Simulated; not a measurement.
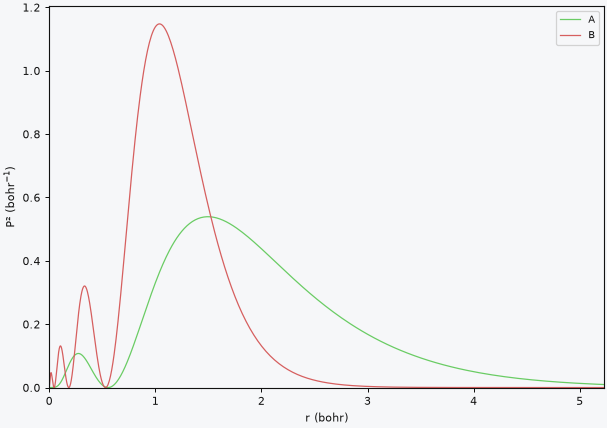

The Nb⁺ ion; electrons: [Kr] 4d4 (high spin). Theory: scalar-relativistic Kohn-Sham, r2SCAN, spin-polarised, spherical densities, finite nucleus (computed with the in-house radial solver).

```
Z 41
configuration [Kr] 4d4
relativity scalar-relativistic
functional r2scan,r2scan
spin polarised
nucleus finite rms 4.324 fm
c 137.035999084
```

The run was one of a batch (task.json lists them), launched with:
```bash
python run_ks.py task.json out
```

The plot shows the radial probability densities P² of 4d up and 4s up.

Which curve belongs to which orbital?

A is 4d up; B is 4s up. 4s up: outer maximum at 1.04 bohr, ⟨r⟩ = 1.17 bohr, 3 nodes, eigenvalue −67.1 eV; 4d up: outer maximum at 1.50 bohr, ⟨r⟩ = 2.01 bohr, 1 node, eigenvalue −10.2 eV.

The run behind this needed 0.23 s of wall time on one thread of Arm Neoverse N1. The host was shared, so the time is rough.
